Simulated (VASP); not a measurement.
# Band structure of TiO₂, by element

Anatase (TiO₂) in the tetragonal space group I4₁/amd, a = 3.784 Å and c = 9.515 Å. Calculated in VASP with the PBEsol functional (5 × 5 × 5 k-points). The size of the dots shows how much of each state lies on each element, as shares of the weight projected on atoms.

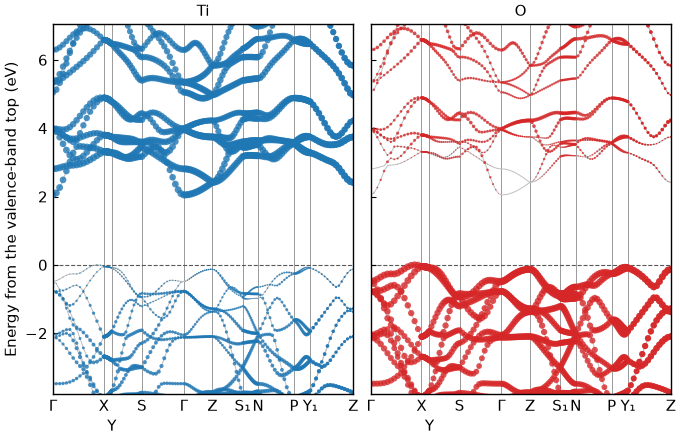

At the valence-band top, between X and Γ (about 13 % of the way from X), 97 % of the weight lies on O and 3 % on Ti. At the conduction-band bottom, at Γ, nearly all of the weight lies on Ti. On the lines shown, the highest filled state is between X and Γ (about 13 % of the way from X), the lowest empty one at Γ. That makes an indirect gap of 2.05 eV. Vertical transitions start at 2.40 eV, between Z and Γ (about 47 % of the way from Z). PBEsol as a rule gives too small a gap, so the measured one is probably larger.

Run time: 76 s on 8 MPI ranks of Intel Xeon Platinum 8559C (Emerald Rapids), shared host (VASP, SCF and bands, PBEsol, TiO2, 6 atoms, k-mesh 5×5×5, cutoff 520 eV).
